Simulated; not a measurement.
# LuP (Fm-3m): phonon inputs changed

Which inputs matter for the phonons of LuP (Fm-3m), and which break the run?

Calculated with an electronic-structure code; DFT LDA, scalar-relativistic, plane waves, PAW.

## 1. Set-up

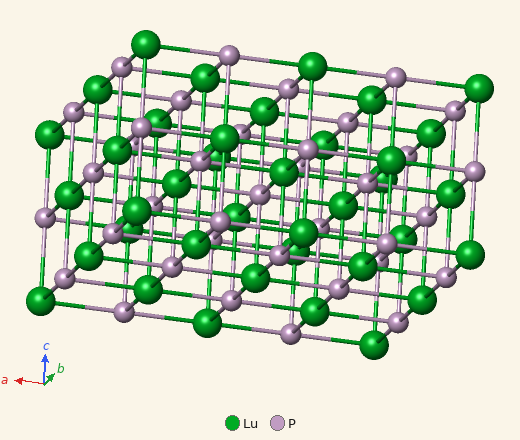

The cell as given, from a free direction (lutetium green, phosphorus pink). 2×2×1 cells are drawn. This picture shows the conventional cell, with its axes. Some periodic images of atoms are drawn too.

## 2. Linear response at the zone centre

The cell comes from relaxations at this level that are not shown. The zone centre comes first: it holds the modes that light can see, as far as symmetry allows. No field response is asked, since the mesh shows no gap.

input.yaml

```yaml
crystal:
  lattice:
    - [0.0, 2.6954447061, 2.6954447061]
    - [2.6954447061, 0.0, 2.6954447061]
    - [2.6954447061, 2.6954447061, 0.0]
  atoms:
    - { symbol: Lu, position: [0.0, 0.0, 0.0] }
    - { symbol: P, position: [0.5, 0.5, 0.5] }
kpoints:
  mp_grid: { grid: [12, 12, 12] }
hamiltonian:
  xc: lda
scf:
  occupations: { method: methfessel_paxton, width: 0.15 }
output:
  eigenvalues: true
phonons:
  method: dfpt
```

On the command line:

```sh
> dft run input.yaml --threads 4 --pin off --max-ram 7168MiB --backend cpu --events-out ev --progress --plain --runs-dir out
```

Numbers of over 12 decimals in the logs are rounded to 6 here.

The program printed:

```text
Engine: dft, aarch64-unknown-linux-gnu
Pseudopotentials: kind: paw
Pseudopotential: Lu, paw, valence charge 25, recommended cutoff 420 eV (normal), Lu.paw
Pseudopotential: P, paw, valence charge 5, recommended cutoff 420 eV (normal), P.paw
Functional definition: SPW92
  exchange = slater_x
  correlation = pw_c
Crystal: 2 atoms, lattice volume = 39.167 Å³
Basis set: ecut = 420 eV, 749 PW (Γ), exchange–correlation on 54×54×54 points (8 copies of the dense FFT grid, shifted against one another)
Bands: 19, of which v1, the nominal top of the filled ones, is band 15 counted from 1 (14 counted from 0)
Symmetry: 48 space group operations
k-points: 163 of 1728 (irreducible under 8 space group operations, time reversal used)
Non-local potential: Lu, projectors of the file, l = 0: 3, l = 1: 2, l = 2: 2, l = 3: 3
Non-local potential: P, projectors of the file, l = 0: 2, l = 1: 2, l = 2: 2
PAW form: soft (Blöchl's): semilocal exchange-correlation on the pseudo side does not see the compensation charge
PAW frozen core: Lu, regenerated for the run's functional, and the local potential with it (the file was generated under x = pbe(κ = 0.804, μ = 0.219515), c = pbe(β = 0.066725))
PAW frozen core: P, regenerated for the run's functional, and the local potential with it (the file was generated under x = pbe(κ = 0.804, μ = 0.219515), c = pbe(β = 0.066725))
PAW one-centre angular grid: Lu, 590 points (default); XC on 64 Gauss nodes
PAW one-centre angular grid: P, 110 points (default); XC on 64 Gauss nodes
Initial density: superposition of atomic densities (neutral atoms: chi_scale 0, normalization atom), corrected by the library's trained network
Initial wavefunctions: pseudopotential atomic-orbital guess
Functional: x = slater, c = lda
SCF iter   1: F=—  HF=-15222.231713 eV  |F-HF|=—  |Δ(HF+E_count)|=         —  Δρ=4.70e-3  dr2=7.92e-3  ethr=1.77e-3  ⟨swp⟩=5.5  Hψ=17600  notcnv=0
preconditioner: auto → none  [insulator: Δε(μ)=0.143 eV  Ē_g=13.019 eV  σ=0.150 eV  W_gap=0.64  n_scr=14 (ndim 8)  ℏωp=31.4 eV  f_vac=0.000  D(μ)=0.24/eV (n_scr^D=0)  ε∞_Penn≈6.8]
SCF iter   2: F=—  HF=-15222.228625 eV  |F-HF|=—  |Δ(HF+E_count)|=   3.09e-3  S|Δr|=    0.00e0  Δρ=2.70e-3  dr2=1.80e-3  ethr=2.64e-5  ⟨swp⟩=2.4  Hψ=7542  notcnv=0  defer=1
SCF iter   3: F=—  HF=-15222.228063 eV  |F-HF|=—  |Δ(HF+E_count)|=   5.62e-4  S|Δr|=    0.00e0  Δρ=1.33e-3  dr2=3.96e-4  ethr=6.01e-6  ⟨swp⟩=3.2  Hψ=6745  notcnv=0  defer=1
SCF iter   4: F=—  HF=-15222.227916 eV  |F-HF|=—  |Δ(HF+E_count)|=   1.47e-4  S|Δr|=    0.00e0  Δρ=6.53e-4  dr2=1.54e-4  ethr=1.32e-6  ⟨swp⟩=2.7  Hψ=6511  notcnv=0  defer=1
SCF iter   5: F=—  HF=-15222.227880 eV  |F-HF|=—  |Δ(HF+E_count)|=   3.59e-5  S|Δr|=    0.00e0  Δρ=1.51e-4  dr2=8.25e-6  ethr=5.14e-7  ⟨swp⟩=2.0  Hψ=3870  notcnv=0  defer=1
SCF iter   6: F=—  HF=-15222.227879 eV  |F-HF|=—  |Δ(HF+E_count)|=   1.10e-6  S|Δr|=    0.00e0  Δρ=2.40e-5  dr2=8.27e-8  ethr=2.75e-8  ⟨swp⟩=2.1  Hψ=5378  notcnv=0  defer=1
SCF iter   7: F=—  HF=-15222.227878 eV  |F-HF|=—  |Δ(HF+E_count)|=   3.48e-7  S|Δr|=    0.00e0  Δρ=5.10e-6  dr2=1.60e-8  ethr=2.76e-10  ⟨swp⟩=3.0  Hψ=6733  notcnv=0  defer=1
SCF iter   8: F=—  HF=-15222.227878 eV  |F-HF|=—  |Δ(HF+E_count)|=   3.72e-9  S|Δr|=    0.00e0  Δρ=2.55e-6  dr2=3.97e-9  ethr=5.35e-11  ⟨swp⟩=2.0  Hψ=4043  notcnv=0  defer=1
SCF iter   9: F=—  HF=-15222.227878 eV  |F-HF|=—  |Δ(HF+E_count)|=   1.17e-9  S|Δr|=    0.00e0  Δρ=1.55e-7  dr2=4.21e-12  ethr=1.00e-12  ⟨swp⟩=9.4  Hψ=28263  notcnv=0
SCF iter  10: F=-15222.227878 eV  HF=-15222.227878 eV  |F-HF|=3.64e-12  |Δ(HF+E_count)|=  7.28e-12  S|Δr|=    0.00e0  Δρ=5.77e-8  dr2=1.72e-12  ethr=1.00e-12  ⟨swp⟩=7.5  Hψ=18273  notcnv=0
SCF 1 converged in 10 iterations: F = -15222.227878 eV  dr2 = 1.72e-12
  greatest PAW one-centre occupation: 0.998 electrons in one spin orbital (limit 2), on the Lu atom at site 0 (counted from 0), in its partial waves of l = 0
DFPT response loops at Γ: preconditioner auto → Kerker (q_TF=auto, 2.610 Å⁻¹) (partly filled bands, converged f_vac=0.000); β = 1.00, the filter's whole step (`scf.mixing.beta` (0.50) is not read by the response loops under this deck's `scf.mixing.preconditioner`; to damp them name `kerker` or `kerker_dos`, under which they read `scf.mixing.beta`, and type it under 1.00, their step now; both keys bind the ground state too); Broyden in place of MSR1
SCF converged after 10 iterations
Stability not checked: this state was not tested for a lower state beside it, because cold or Methfessel-Paxton smearing, or corrected tetrahedra, fill the levels in a way that the test cannot read (fill_not_monotonic; see scf.lower_state_search)
Free energy (F): -15222.227878 eV
Harris-Foulkes:  -15222.227878 eV  (|F-HF|=3.64e-12)
Internal energy: -15222.227993 eV  (E = F + TS)
E sigma→0 (E₀):  -15222.227907 eV
Entropy (-TS):   0.000114 eV (0.057 meV/atom)
Fermi energy:    13.326577 eV
--- Per-component energies (eV) ---
  E_band       = 38.773900
  E_kinetic    = 495.289813
  E_local      = -6989.568251  (includes V_loc(G=0)·N_el)
  E_nonlocal   = 621.777783
  E_hartree    = 2948.629807
  E_xc         = -280.601516
  E_vxc        = -322.687247  (∫ρ·V_xc dr)
  E_paw        = -7676.178008  (= ΣΔE_a)
  E_vpaw       = 336.702262  (= ΣTr[D̂ρ^β])
  E_aug_tail   = 0.000034  (compensation charges beyond the density's cutoff)
  E_ewald      = -4344.013641
  E_core_change = 2.435986  (= ΣΔE_core)
  E_smearing   = 0.000114  (= −TS)
  E_closure    = -0.000000  (closes the sum)
  Σ components = -15222.227878   (vs F -15222.227878, Δ=0.00e0)
--- Band table (eV; the first three rows and the last of 163) ---
  k-point 0: bands = [... 11 lower, 9.1058, 14.1355, 14.1355, 14.1355, 14.8233, 14.8233, 14.8233, 15.7669]
  k-point 1: bands = [... 11 lower, 9.1060, 13.2614, 13.5604, 13.5604, 15.0427, 15.0427, 15.2422, 16.4057]
  k-point 2: bands = [... 11 lower, 9.1064, 11.9589, 12.7467, 12.7467, 15.4573, 15.4573, 15.5454, 17.6383]
  k-point 162: bands = [... 11 lower, 9.1008, 10.6310, 10.6310, 10.6565, 16.6456, 16.6456, 17.1369, 19.3291]
--- Phonons (Γ-DFPT): 2 representative perturbations + reference, on 163 of 1728 k-points (Σ response iterations 6) ---
  k mesh reduced under 8 symmetry operations, with k and −k counted as one. Each operation leaves every solved perturbation unchanged. A smaller set is not used because it would not reduce the number of displacements times k-points to solve
  ASR residual: 5.236e-5 → 0.000e0 eV/Å²; symmetrization residual: 2.331e-6 eV/Å²
  ASR residual per site (eV/Å²): 5.24e-5 2.74e-5
  Γ frequencies (cm⁻¹): 0.00 0.00 0.00 266.23 266.23 266.23
  non-analytic LO–TO correction: not included (Born effective charges unavailable; polar crystals: no LO–TO splitting at Γ)
```

Elapsed: 20 s, on 4 threads of Arm Neoverse N1, shared host; peak memory 0.65 GiB.

Numbers from this step:

```
volume per atom                                         : 19.58 Å³
gap on the k-mesh                                       : 0 eV
sum-rule residual before enforcement                    : 5.24e-5 eV/Å²
point group                                             : m-3m
highest optical mode at the zone centre (no LO-TO term) : 266.2 cm⁻¹
lowest optical zone-centre mode                         : 266.2 cm⁻¹
```

Patterns of degenerate modes are one choice out of their space. Modes at Γ, with each element's share of the kinetic energy:

| mode | frequency (cm⁻¹) | symmetry | Lu % | P % |
| --- | --- | --- | --- | --- |
| 1 | 0.0 | acoustic | 85 | 15 |
| 2 | 0.0 | acoustic | 85 | 15 |
| 3 | 0.0 | acoustic | 85 | 15 |
| 4 | 266.2 | T1u | 15 | 85 |
| 5 | 266.2 | T1u | 15 | 85 |
| 6 | 266.2 | T1u | 15 | 85 |

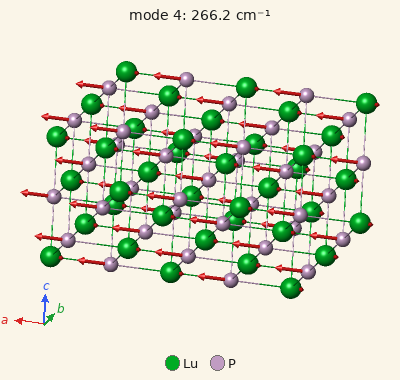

Displacement patterns of mode 4 at Γ; arrows are exaggerated. 2×2×1 conventional cells are drawn. Some periodic images of atoms are drawn too.

Before it was imposed, the acoustic sum rule was missed by 5.2e-5 eV/Å². Small misses are needed for a sound result but don't prove that mesh and cutoff are converged. The lowest optical mode is real, 266 cm⁻¹.

## 3. Response at finite wavevector

Stability and thermal properties need the whole zone. Linear response on a 4×4×4 q mesh gives force constants as far as a supercell of that size would.

input.yaml, as its differences from that of step 2:

```diff
@@ -18 +18,8 @@
   method: dfpt
+  qmesh: [4, 4, 4]
+  temperatures: { t_max: 1000, t_step: 50 }
+  qpath:
+    path:
+      - [[0.0, 0.0, 0.0], [0.5, 0.0, 0.5], [0.625, 0.25, 0.625]]
+      - [[0.375, 0.375, 0.75], [0.0, 0.0, 0.0], [0.5, 0.5, 0.5], [0.5, 0.25, 0.75], [0.5, 0.0, 0.5]]
+    npoints: 10
```

The program printed:

```text
[...]
Crystal: 2 atoms, lattice volume = 39.167 Å³
Basis set: ecut = 420 eV, 749 PW (Γ), exchange–correlation on 54×54×54 points (8 copies of the dense FFT grid, shifted against one another)
Bands: 19, of which v1, the nominal top of the filled ones, is band 15 counted from 1 (14 counted from 0)
Symmetry: 48 space group operations
k-points: 72 of 1728
[...]
SCF iter   1: F=—  HF=-15222.231826 eV  |F-HF|=—  |Δ(HF+E_count)|=         —  Δρ=4.70e-3  dr2=7.93e-3  ethr=1.77e-3  ⟨swp⟩=5.5  Hψ=7759  notcnv=0
[...]
SCF iter  10: F=-15222.227878 eV  HF=-15222.227878 eV  |F-HF|=5.46e-12  |Δ(HF+E_count)|=  3.64e-12  S|Δr|=    0.00e0  Δρ=1.02e-7  dr2=5.01e-12  ethr=1.00e-12  ⟨swp⟩=9.8  Hψ=10442  notcnv=0
SCF 1 converged in 10 iterations: F = -15222.227878 eV  dr2 = 5.01e-12
[...]
iter 1 solved again at ethr=2.19e-8 eV; its pass at ethr=3.10e-3 eV (dr2=6.57e-6 eV) is discarded
SCF iter   1: F=—  HF=-15222.227878 eV  |F-HF|=—  |Δ(HF+E_count)|=         —  Δρ=9.78e-7  dr2=9.89e-11  ethr=2.19e-8  ⟨swp⟩=5.4  Hψ=14128  notcnv=0
eigensolver tolerance schedule: the retry pair's looser diagonalisation over-reported the residual by 66373.30 of it (diagonalisation noise at 0.88 of the residual, at the tolerance the schedule requests for it); recorded, not acted on — ethr = c·dr2/N_el stays at c = 1.0e-1
[...]
SCF iter   2: F=—  HF=-15222.227878 eV  |F-HF|=—  |Δ(HF+E_count)|=   1.90e-7  S|Δr|=    0.00e0  Δρ=6.44e-7  dr2=1.09e-10  ethr=1.00e-12  ⟨swp⟩=4.9  Hψ=5113  notcnv=0
[...]
SCF iter   5: F=-15222.227878 eV  HF=-15222.227878 eV  |F-HF|=1.82e-12  |Δ(HF+E_count)|=  3.64e-12  S|Δr|=    0.00e0  Δρ=1.39e-7  dr2=2.51e-12  ethr=1.00e-12  ⟨swp⟩=3.0  Hψ=3326  notcnv=0
SCF 2 converged in 5 iterations: F = -15222.227878 eV  dr2 = 2.51e-12
phonons: the bands overlap, so this run is a metal and interpolates without the dipole-dipole term. If the crystal is really an insulator or semiconductor, its LO-TO splitting is missing
NSCF: frozen V_eff on 72 k-points
[...]
DFPT response loops at q = (0, 0, 0) (fractional): preconditioner auto → Kerker (q_TF=auto, 2.610 Å⁻¹) (partly filled bands, converged f_vac=0.000); β = 1.00, the filter's whole step (`scf.mixing.beta` (0.50) is not read by the response loops under this deck's `scf.mixing.preconditioner`; to damp them name `kerker` or `kerker_dos`, under which they read `scf.mixing.beta`, and type it under 1.00, their step now; both keys bind the ground state too); Broyden in place of MSR1
[...]
SCF converged after 10 iterations
[...]
Free energy (F): -15222.227878 eV
[...]
Internal energy: -15222.227993 eV  (E = F + TS)
E sigma→0 (E₀):  -15222.227907 eV
Entropy (-TS):   0.000114 eV (0.057 meV/atom)
Fermi energy:    13.326577 eV
[...]
--- Band table (eV; the first three rows and the last of 72) ---
  k-point 0: bands = [... 11 lower, 9.1058, 14.1355, 14.1355, 14.1355, 14.8233, 14.8233, 14.8233, 15.7669]
  k-point 1: bands = [... 11 lower, 9.1060, 13.2614, 13.5604, 13.5604, 15.0427, 15.0427, 15.2422, 16.4057]
  k-point 2: bands = [... 11 lower, 9.1064, 11.9589, 12.7467, 12.7467, 15.4573, 15.4573, 15.5454, 17.6383]
  k-point 71: bands = [... 11 lower, 9.1008, 10.6310, 10.6310, 10.6565, 16.6456, 16.6456, 17.1369, 19.3291]
--- Phonons (Γ-DFPT): 2 representative perturbations + reference (Σ response iterations 6) ---
  ASR residual: 8.827e-5 → 0.000e0 eV/Å²; symmetrization residual: 2.361e-6 eV/Å²
  ASR residual per site (eV/Å²): 8.83e-5 5.22e-5
  Γ frequencies (cm⁻¹): 0.00 0.00 0.00 266.23 266.23 266.23
--- Phonons (arbitrary-q DFPT): 8 irreducible q on the 4×4×4 mesh ---
  q = [0.0000, 0.0000, 0.0000] (star 1, of the zone-centre solve; hermiticity 6.88e-7, symmetrization 4.77e-12): -0.00 0.00 0.00 266.23 266.23 266.23
  q = [0.0000, 0.0000, 0.2500] (star 8, 2 solved perturbations on 936 of 1728 k-point pairs; hermiticity 1.68e-7, symmetrization 3.34e-13): 77.92 77.92 109.22 276.84 276.84 321.37
[...]
q = [0.0000, 0.2500, 0.2500] (star 6, 4 solved perturbations in 1608 linear systems a pass and spin channel, the states on 510 of 1728 k-point pairs; hermiticity 1.53e-7, symmetrization 1.25e-12): 63.67 63.67 122.77 280.52 280.52 312.08
[...]
sum rule: each row above includes the acoustic sum rule's correction from the zone centre's row sums; it moved no ω² by more than (0.68 cm⁻¹)²
  mesh force constants: q→R imaginary residual 3.81e-18; ASR residual 8.827e-5 → 0.000e0 eV/Å²; symmetrization residual 1.066e-14 eV/Å²
  interpolated dispersion: 62 rows × 6 modes
  density of states and harmonic sums: on the 20×20×20 q-mesh, interpolated from the force constants of a 4×4×4 supercell (no non-analytic term)
  largest difference from the sums on the solved wave vectors: F 1.24e-2 eV, S 1.64e-5 and C_V 4.01e-6 eV/K
  zero-point energy: 0.075137 eV/cell   skipped modes (ω ≤ 0): 3   left out of the sums: 6.25e-5 of the cell's modes: C_V's classical limit lies that fraction below 3 k_B per atom; for a crystal, a wire or a layer, F and S can be off by more, and a phonons.interpolated_qmesh denser along its periods is the remedy for the sampling
```

Elapsed: 11 min, on 4 threads; peak memory 3.1 GiB; 40 min of CPU time.

This step gave:

```
sum-rule residual before enforcement                       : 8.83e-5 eV/Å²
lowest frequency on the path                               : 0 cm⁻¹
highest frequency on the path or at a solved wavevector    : 333.5 cm⁻¹
mean frequency                                             : 202 cm⁻¹
Debye temperature (second moment)                          : 417 K
logarithmic mean frequency                                 : 175 cm⁻¹
lowest mode on the q mesh (acoustic modes at Γ apart)      : 63.67 cm⁻¹
zero-point energy per atom                                 : 37.57 meV
heat capacity at 300 K                                     : 22.74 J/(mol atoms K)
vibrational entropy at 300 K                               : 30.47 J/(mol atoms K)
edges of the widest gap between branches, on path and mesh : 162.1, 266.2 cm⁻¹
```

Frequencies (cm⁻¹) solved at each irreducible wavevector; negative means imaginary. Frequencies by wavevector, by row:

| q in reciprocal lattice units | star | mode 1 | mode 2 | mode 3 | mode 4 | mode 5 | mode 6 |
| --- | --- | --- | --- | --- | --- | --- | --- |
| 0 0 0 | 1 | 0 | 0 | 0 | 266.2 | 266.2 | 266.2 |
| 0 0 0.25 | 8 | 77.9 | 77.9 | 109.2 | 276.8 | 276.8 | 321.4 |
| 0 0 -0.5 | 4 | 108.9 | 108.9 | 162.1 | 282.5 | 282.5 | 332.1 |
| 0 0.25 0.25 | 6 | 63.7 | 63.7 | 122.8 | 280.5 | 280.5 | 312.1 |
| 0 0.25 -0.5 | 24 | 101.1 | 108.7 | 131.8 | 282.9 | 299.4 | 319.7 |
| 0 0.25 -0.25 | 12 | 85.2 | 108.8 | 144.2 | 286.2 | 298.2 | 322.2 |
| 0 -0.5 -0.5 | 3 | 88.9 | 88.9 | 109.3 | 270.8 | 270.8 | 312.3 |
| 0.25 -0.5 -0.25 | 6 | 101.2 | 101.2 | 131.6 | 304.5 | 304.5 | 308.8 |

Symmetry leaves 8 wavevectors to solve. The lowest mode among them, the acoustic zeros apart, lies at q = (0, 0.25, 0.25) and is real, 63.7 cm⁻¹.

(Continued in part 2 of 2.)

[Logs are printed without paths, hosts, clocks, repeated set-up lines and the standing remarks that a program may print on its own settings, such as how far it seeks lower states.]

[Hosts, paths, dates, database ids (printed as entryN), source tags and the programs' standing remarks are cut or masked in the printed files.]
